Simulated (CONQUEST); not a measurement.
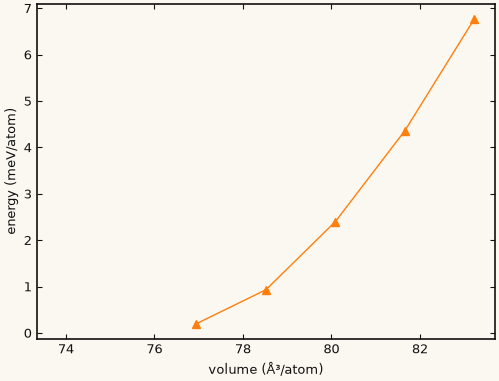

The figure shows the energy against volume for K, space group Im-3m (No. 229).

Cell as given: a = 5.395 Å, b = 5.395 Å, c = 5.395 Å, α = 90.00°, β = 90.00°, γ = 90.00°; 2 atoms.

How it was computed, with CONQUEST 1.3: DFT in numerical atomic orbitals with pseudopotentials, no spin polarisation; energies at scaled volumes of the given cell, shape and fractions fixed, counted from the fit's minimum, third-order Birch-Murnaghan fit. Level: PBE.

k mesh 5×5×5; occupations Fermi–Dirac; smearing width 0.05 eV; potentials PseudoDojo NC PBE; program settings basis DZP, grid points 60,60,60.

The points at volume 73.81 Å³/atom and 75.38 Å³/atom are left out of the plot. What values does the calculation give there?

```json
{"volume (Å³/atom)": "73.81", "energy (meV/atom)": "0.74"}
{"volume (Å³/atom)": "75.38", "energy (meV/atom)": "0.03"}
```

The PBE equation of state behind this needed 4.3 min of wall time on one thread of Intel Xeon 6975P-C (Granite Rapids). The host was shared with other jobs.
